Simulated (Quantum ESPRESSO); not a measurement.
Run report: CoPtO2, band-structure run (part 1 of 3)

CoPtO2 (R-3m, 4 atoms in the cell), computed with Kohn-Sham DFT of a periodic cell, PBEsol, PseudoDojo 0.4.1 SR PBEsol standard, spin-polarised (Quantum ESPRESSO 7.5).

The structure derives from a Materials Project entry.

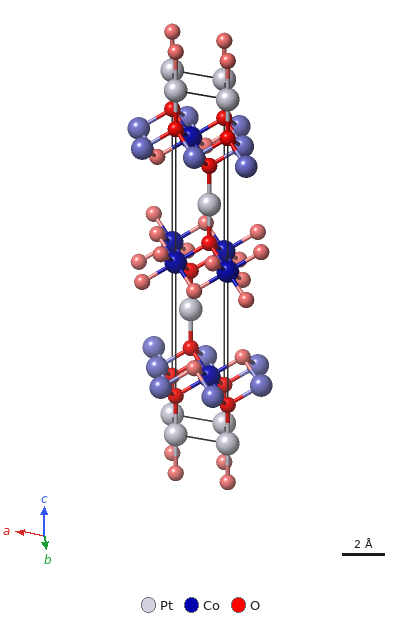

**Figure 1.** The structure as given in the input (ball-and-stick view of the cell 3 times as large as that of the calculation, set on its symmetry axes, seen at an oblique angle; neighbours outside the cell are drawn fainter). An atom can appear more than once, as a periodic image. Near neighbours in the periodic cell (some may lie outside the picture): Pt has 2 O at 2.00 Å; Co has 6 O at 1.90 Å; O has 3 Co at 1.90 Å and 1 Pt at 2.00 Å.

Summary:

```json
{"quantity": "outcome", "value": "converged"}
{"quantity": "space group (tolerance 0.01 Å)", "value": "R-3m (166)"}
{"quantity": "electrons treated", "value": "47"}
{"quantity": "free energy", "value": "−8607.6598 eV"}
{"quantity": "Fermi energy", "value": "16.638 eV"}
{"quantity": "gap on the k-point mesh", "value": "none (metallic)"}
{"quantity": "net moment of the cell", "value": "0.00 μB"}
{"quantity": "integrated absolute moment", "value": "0.00 μB"}
{"quantity": "pressure", "value": "−5.88 GPa"}
{"quantity": "largest force (length of the vector)", "value": "0.016 eV/Å"}
{"quantity": "hardware", "value": "2 threads of Arm Neoverse V1, 24 GiB of memory available, shared host"}
{"quantity": "wall time", "value": "20 min (CPU time 40 min)"}
{"quantity": "peak memory", "value": "0.58 GiB"}
```

Remarks:

Points of doubt noted for this run: coarse mesh. Spin–orbit coupling is left out, which matters for Pt. The cell is under a tension of 5.9 GPa at this level, so it is not at its equilibrium volume.

Input:
```
&CONTROL
  calculation = 'scf'
  prefix = 'pwscf'
  outdir = './tmp'
  pseudo_dir = './pseudo'
  tprnfor = .true.
  tstress = .true.
  disk_io = 'low'
/
&SYSTEM
  ibrav = 0
  celldm(1) = 8
  nat = 4
  ntyp = 3
  ecutwfc = 96
  nbnd = 36
  occupations = 'smearing'
  smearing = 'fd'
  degauss = 0.00367493
  nspin = 2
  starting_magnetization(1) = 0
  starting_magnetization(2) = 0.1176
  starting_magnetization(3) = 0
/
&ELECTRONS
  conv_thr = 8d-10
  electron_maxstep = 120
  mixing_beta = 0.3
/
ATOMIC_SPECIES
Pt   195.0840 Pt.upf
Co    58.9332 Co.upf
O     15.9990 O.upf
CELL_PARAMETERS alat
  0.3336004197181   0.1926042921209   1.4029773455439
 -0.3336004197181   0.1926042921209   1.4029773455439
  0.0000000000000  -0.3852085842419   1.4029773455439
ATOMIC_POSITIONS crystal
Pt     0.0000000000    0.0000000000    0.0000000000
Co     0.5000000000    0.5000000000    0.5000000000
O      0.1122440300    0.1122440300    0.1122440300
O      0.8877559700    0.8877559700    0.8877559700
K_POINTS automatic
6 6 6 0 0 0
```

File bands.in:
```
&CONTROL
  calculation = 'bands'
  prefix = 'pwscf'
  outdir = './tmp'
  pseudo_dir = './pseudo'
  disk_io = 'low'
  verbosity = 'high'
/
&SYSTEM
  ibrav = 0
  celldm(1) = 8
  nat = 4
  ntyp = 3
  ecutwfc = 96
  nbnd = 36
  occupations = 'smearing'
  smearing = 'fd'
  degauss = 0.00367493
  nspin = 2
  starting_magnetization(1) = 0
  starting_magnetization(2) = 0.1176
  starting_magnetization(3) = 0
/
&ELECTRONS
  conv_thr = 1d-08
  electron_maxstep = 120
  mixing_beta = 0.3
  diago_full_acc = .true.
  startingwfc = 'random'
/
ATOMIC_SPECIES
Pt   195.0840 Pt.upf
Co    58.9332 Co.upf
O     15.9990 O.upf
CELL_PARAMETERS alat
  0.3336004197181   0.1926042921209   1.4029773455439
 -0.3336004197181   0.1926042921209   1.4029773455439
  0.0000000000000  -0.3852085842419   1.4029773455439
ATOMIC_POSITIONS crystal
Pt     0.0000000000    0.0000000000    0.0000000000
Co     0.5000000000    0.5000000000    0.5000000000
O      0.1122440300    0.1122440300    0.1122440300
O      0.8877559700    0.8877559700    0.8877559700
K_POINTS crystal
60
 0.0000000000  0.0000000000  0.0000000000 1
 0.0555555556  0.0000000000  0.0000000000 1
 0.1111111111  0.0000000000  0.0000000000 1
 0.1666666667  0.0000000000  0.0000000000 1
 0.2222222222  0.0000000000  0.0000000000 1
 0.2777777778  0.0000000000  0.0000000000 1
 0.3333333333  0.0000000000  0.0000000000 1
 0.3888888889  0.0000000000  0.0000000000 1
 0.4444444444  0.0000000000  0.0000000000 1
 0.5000000000  0.0000000000  0.0000000000 1
 0.5000000000  0.0358461994 -0.0358461994 1
 0.5000000000  0.0716923988 -0.0716923988 1
 0.5000000000  0.1075385982 -0.1075385982 1
 0.5000000000  0.1433847976 -0.1433847976 1
 0.5000000000  0.1792309970 -0.1792309970 1
 0.8207690030  0.5000000000  0.1792309970 1
 0.7886921027  0.5000000000  0.2113078973 1
 0.7566152024  0.5000000000  0.2433847976 1
 0.7245383021  0.5000000000  0.2754616979 1
 0.6924614018  0.5000000000  0.3075385982 1
 0.6603845015  0.5000000000  0.3396154985 1
 0.6283076012  0.5000000000  0.3716923988 1
 0.5962307009  0.5000000000  0.4037692991 1
 0.5641538006  0.5000000000  0.4358461994 1
 0.5320769003  0.5000000000  0.4679230997 1
 0.5000000000  0.5000000000  0.5000000000 1
 0.3333333333  0.3333333333  0.3333333333 1
 0.1666666667  0.1666666667  0.1666666667 1
 0.0000000000  0.0000000000  0.0000000000 1
 0.0308741362  0.0000000000 -0.0308741362 1
 0.0617482725  0.0000000000 -0.0617482725 1
 0.0926224087  0.0000000000 -0.0926224087 1
 0.1234965449  0.0000000000 -0.1234965449 1
 0.1543706811  0.0000000000 -0.1543706811 1
 0.1852448174  0.0000000000 -0.1852448174 1
 0.2161189536  0.0000000000 -0.2161189536 1
 0.2469930898  0.0000000000 -0.2469930898 1
 0.2778672260  0.0000000000 -0.2778672260 1
 0.3087413623  0.0000000000 -0.3087413623 1
 0.3396154985  0.0000000000 -0.3396154985 1
 0.6603845015  0.3396154985  0.0000000000 1
 0.6283076012  0.3716923988  0.0000000000 1
 0.5962307009  0.4037692991  0.0000000000 1
 0.5641538006  0.4358461994  0.0000000000 1
 0.5320769003  0.4679230997  0.0000000000 1
 0.5000000000  0.5000000000  0.0000000000 1
 0.6603845015  0.6603845015  0.1792309970 1
 0.6443460513  0.6443460513  0.2113078973 1
 0.6283076012  0.6283076012  0.2433847976 1
 0.6122691510  0.6122691510  0.2754616979 1
 0.5962307009  0.5962307009  0.3075385982 1
 0.5801922507  0.5801922507  0.3396154985 1
 0.5641538006  0.5641538006  0.3716923988 1
 0.5481153504  0.5481153504  0.4037692991 1
 0.5320769003  0.5320769003  0.4358461994 1
 0.5160384501  0.5160384501  0.4679230997 1
 0.5000000000  0.5000000000  0.5000000000 1
 0.5000000000  0.0000000000  0.0000000000 1
 0.6603845015  0.1698077493  0.1698077493 1
 0.8207690030  0.3396154985  0.3396154985 1
```

Command:
```bash
OMP_NUM_THREADS=1 mpirun -n 2 pw.x -nk 2 -in pw.in > pw.out
OMP_NUM_THREADS=1 mpirun -n 2 pw.x -nk 2 -in bands.in > bands.out
```

Output:
```
This program is part of the open-source Quantum ESPRESSO suite
     for quantum simulation of materials; please cite
         "P. Giannozzi et al., J. Phys.:Condens. Matter 21 395502 (2009);
         "P. Giannozzi et al., J. Phys.:Condens. Matter 29 465901 (2017);
         "P. Giannozzi et al., J. Chem. Phys. 152 154105 (2020);
          URL
     in publications or presentations arising from this work. More details at

     Message from routine setup:
     using ibrav=0 with symmetry is DISCOURAGED, use correct ibrav instead

     K-points division:     npool     =       2
     Subspace diagonalization in iterative solution of the eigenvalue problem:
     a serial algorithm will be used

     G-vector sticks info
     --------------------
     sticks:   dense  smooth     PW     G-vecs:    dense   smooth      PW
     Sum        1851    1851    583                35141    35141    6171

     Using Slab Decomposition

     bravais-lattice index     =            0
     lattice parameter (alat)  =       8.0000  a.u.
     unit-cell volume          =     276.9264 (a.u.)^3
     number of atoms/cell      =            4
     number of atomic types    =            3
     number of electrons       =        47.00
     number of Kohn-Sham states=           36
     kinetic-energy cutoff     =      96.0000  Ry
     charge density cutoff     =     384.0000  Ry
     scf convergence threshold =      8.0E-10
     mixing beta               =       0.3000
     number of iterations used =            8  plain     mixing
     Exchange-correlation= PBESOL
                           (   1   4  10   8   0   0   0)

     celldm(1)=   8.000000  celldm(2)=   0.000000  celldm(3)=   0.000000
     celldm(4)=   0.000000  celldm(5)=   0.000000  celldm(6)=   0.000000

     crystal axes: (cart. coord. in units of alat)
               a(1) = (   0.333600   0.192604   1.402977 )
               a(2) = (  -0.333600   0.192604   1.402977 )
               a(3) = (   0.000000  -0.385209   1.402977 )

     reciprocal axes: (cart. coord. in units 2 pi/alat)
               b(1) = (  1.498799  0.865332  0.237590 )
               b(2) = ( -1.498799  0.865332  0.237590 )
               b(3) = (  0.000000 -1.730664  0.237590 )

     PseudoPot. # 1 for Pt read from file:
     Pt.upf
     Pseudo is Norm-conserving + core correction, Zval = 18.0
     Generated using ONCVPSP code by D. R. Hamann
     Using radial grid of 1358 points,  8 beta functions with:
                l(1) =   0
                l(2) =   0
                l(3) =   1
                l(4) =   1
                l(5) =   2
                l(6) =   2
                l(7) =   3
                l(8) =   3

     PseudoPot. # 2 for Co read from file:
     Co.upf
     Pseudo is Norm-conserving + core correction, Zval = 17.0
     Generated using ONCVPSP code by D. R. Hamann
     Using radial grid of 1388 points,  6 beta functions with:
                l(1) =   0
                l(2) =   0
                l(3) =   1
                l(4) =   1
                l(5) =   2
                l(6) =   2

     PseudoPot. # 3 for O  read from file:
     O.upf
     Pseudo is Norm-conserving + core correction, Zval =  6.0
     Generated using ONCVPSP code by D. R. Hamann
     Using radial grid of  936 points,  5 beta functions with:
                l(1) =   0
                l(2) =   0
                l(3) =   1
                l(4) =   1
                l(5) =   2

     atomic species   valence    mass     pseudopotential
     Pt               18.00   195.08400     Pt( 1.00)
     Co               17.00    58.93320     Co( 1.00)
     O                 6.00    15.99900     O ( 1.00)

     Starting magnetic structure
     atomic species   magnetization
     Pt              0.000
     Co              0.118
     O               0.000

     12 Sym. Ops., with inversion, found

   Cartesian axes

     site n.     atom                  positions (alat units)
         1        Pt     tau(   1) = (   0.0000000   0.0000000   0.0000000  )
         2        Co     tau(   2) = (   0.0000000  -0.0000000   2.1044660  )
         3        O      tau(   3) = (   0.0000000  -0.0000000   0.4724275  )
         4        O      tau(   4) = (  -0.0000000  -0.0000000   3.7365045  )

     number of k points=    32  Fermi-Dirac smearing, width (Ry)=  0.0037
                       cart. coord. in units 2pi/alat
        k(    1) = (   0.0000000   0.0000000   0.0000000), wk =   0.0046296
        k(    2) = (   0.0000000  -0.2884440   0.0395983), wk =   0.0277778
        k(    3) = (   0.0000000  -0.5768880   0.0791967), wk =   0.0277778
        k(    4) = (   0.0000000   0.8653320  -0.1187950), wk =   0.0138889
        k(    5) = (  -0.2497998  -0.1442220   0.0791967), wk =   0.0277778
        k(    6) = (  -0.2497998  -0.4326660   0.1187950), wk =   0.0555556
        k(    7) = (  -0.2497998   1.0095541  -0.0791967), wk =   0.0555556
        k(    8) = (  -0.2497998   0.7211100  -0.0395983), wk =   0.0555556
        k(    9) = (  -0.2497998   0.4326660   0.0000000), wk =   0.0277778
        k(   10) = (  -0.4995997  -0.2884440   0.1583933), wk =   0.0277778
        k(   11) = (  -0.4995997   1.1537761  -0.0395983), wk =   0.0555556
        k(   12) = (  -0.4995997   0.8653320   0.0000000), wk =   0.0277778
        k(   13) = (   0.7493995   0.4326660  -0.2375900), wk =   0.0138889
        k(   14) = (  -0.0000000  -0.0000000   0.1187950), wk =   0.0092593
        k(   15) = (  -0.0000000  -0.2884440   0.1583933), wk =   0.0277778
        k(   16) = (  -0.0000000   1.1537761  -0.0395983), wk =   0.0277778
        k(   17) = (  -0.0000000   0.8653320   0.0000000), wk =   0.0277778
        k(   18) = (  -0.0000000   0.5768880   0.0395983), wk =   0.0277778
        k(   19) = (  -0.2497998  -0.1442220   0.1979916), wk =   0.0277778
        k(   20) = (  -0.2497998   1.2979981   0.0000000), wk =   0.0555556
        k(   21) = (  -0.2497998   1.0095541   0.0395983), wk =   0.0555556
        k(   22) = (  -0.2497998   0.7211100   0.0791967), wk =   0.0555556
        k(   23) = (   0.9991994   0.5768880  -0.1979916), wk =   0.0277778
        k(   24) = (   0.9991994   0.2884440  -0.1583933), wk =   0.0555556
        k(   25) = (   0.9991994  -0.0000000  -0.1187950), wk =   0.0277778
        k(   26) = (   0.7493995   0.4326660  -0.1187950), wk =   0.0277778
        k(   27) = (  -0.0000000  -0.0000000   0.2375900), wk =   0.0092593
        k(   28) = (  -0.0000000   1.4422201   0.0395983), wk =   0.0277778
        k(   29) = (  -0.0000000   1.1537761   0.0791967), wk =   0.0277778
        k(   30) = (   1.2489992   0.7211100  -0.1583933), wk =   0.0277778
        k(   31) = (   1.2489992   0.4326660  -0.1187950), wk =   0.0277778
        k(   32) = (   0.0000000   0.0000000  -0.3563849), wk =   0.0046296

     Dense  grid:    35141 G-vectors     FFT dimensions: (  75,  75,  75)

     Generating pointlists ...
     new r_m :   0.1949 (alat units)  1.5590 (a.u.) for type    1
     new r_m :   0.1849 (alat units)  1.4790 (a.u.) for type    2
     new r_m :   0.1849 (alat units)  1.4790 (a.u.) for type    3

     Initial potential from superposition of free atoms

     starting charge      46.9996, renormalised to      47.0000
     Starting wfcs are   28 randomized atomic wfcs +    8 random wfcs

     Self-consistent Calculation

     iteration #  1     ecut=    96.00 Ry     beta= 0.30
     Davidson diagonalization with overlap
     ethr =  1.00E-02,  avg # of iterations =  5.1

     total energy              =    -629.55769581 Ry
     estimated scf accuracy    <       7.14873433 Ry

     total magnetization       =     1.08 Bohr mag/cell
     absolute magnetization    =     1.42 Bohr mag/cell

     iteration #  2     ecut=    96.00 Ry     beta= 0.30
     Davidson diagonalization with overlap
     ethr =  1.00E-02,  avg # of iterations =  2.9

     total energy              =    -629.72483419 Ry
     estimated scf accuracy    <      52.38913871 Ry

     total magnetization       =     0.16 Bohr mag/cell
     absolute magnetization    =     0.25 Bohr mag/cell

     iteration #  3     ecut=    96.00 Ry     beta= 0.30
     Davidson diagonalization with overlap
     ethr =  1.00E-02,  avg # of iterations =  2.0

     total energy              =    -632.56809428 Ry
     estimated scf accuracy    <       1.63871301 Ry

     total magnetization       =     1.06 Bohr mag/cell
     absolute magnetization    =     1.12 Bohr mag/cell

     iteration #  4     ecut=    96.00 Ry     beta= 0.30
     Davidson diagonalization with overlap
     ethr =  3.49E-03,  avg # of iterations =  1.1

     total energy              =    -632.65439999 Ry
     estimated scf accuracy    <       0.22016333 Ry

     total magnetization       =     0.39 Bohr mag/cell
     absolute magnetization    =     0.71 Bohr mag/cell

     iteration #  5     ecut=    96.00 Ry     beta= 0.30
     Davidson diagonalization with overlap
     ethr =  4.68E-04,  avg # of iterations =  1.7

     total energy              =    -632.65228614 Ry
     estimated scf accuracy    <       0.23726053 Ry

     total magnetization       =     0.42 Bohr mag/cell
     absolute magnetization    =     0.73 Bohr mag/cell

     iteration #  6     ecut=    96.00 Ry     beta= 0.30
     Davidson diagonalization with overlap
     ethr =  4.68E-04,  avg # of iterations =  1.0

     total energy              =    -632.64611937 Ry
     estimated scf accuracy    <       0.16894430 Ry

     total magnetization       =     0.25 Bohr mag/cell
     absolute magnetization    =     0.59 Bohr mag/cell

     iteration #  7     ecut=    96.00 Ry     beta= 0.30
     Davidson diagonalization with overlap
     ethr =  3.59E-04,  avg # of iterations =  1.2

     total energy              =    -632.64928578 Ry
     estimated scf accuracy    <       0.04126392 Ry

     total magnetization       =    -0.02 Bohr mag/cell
     absolute magnetization    =     0.16 Bohr mag/cell

     iteration #  8     ecut=    96.00 Ry     beta= 0.30
     Davidson diagonalization with overlap
     ethr =  8.78E-05,  avg # of iterations =  2.1

     total energy              =    -632.65098036 Ry
     estimated scf accuracy    <       0.00489150 Ry

     total magnetization       =    -0.00 Bohr mag/cell
     absolute magnetization    =     0.15 Bohr mag/cell

     iteration #  9     ecut=    96.00 Ry     beta= 0.30
     Davidson diagonalization with overlap
     ethr =  1.04E-05,  avg # of iterations =  3.7

     total energy              =    -632.65004084 Ry
     estimated scf accuracy    <       0.00421335 Ry

     total magnetization       =     0.02 Bohr mag/cell
     absolute magnetization    =     0.15 Bohr mag/cell

     iteration # 10     ecut=    96.00 Ry     beta= 0.30
     Davidson diagonalization with overlap
     ethr =  8.96E-06,  avg # of iterations =  2.1

     total energy              =    -632.65080548 Ry
     estimated scf accuracy    <       0.00412425 Ry

     total magnetization       =    -0.01 Bohr mag/cell
     absolute magnetization    =     0.11 Bohr mag/cell
```
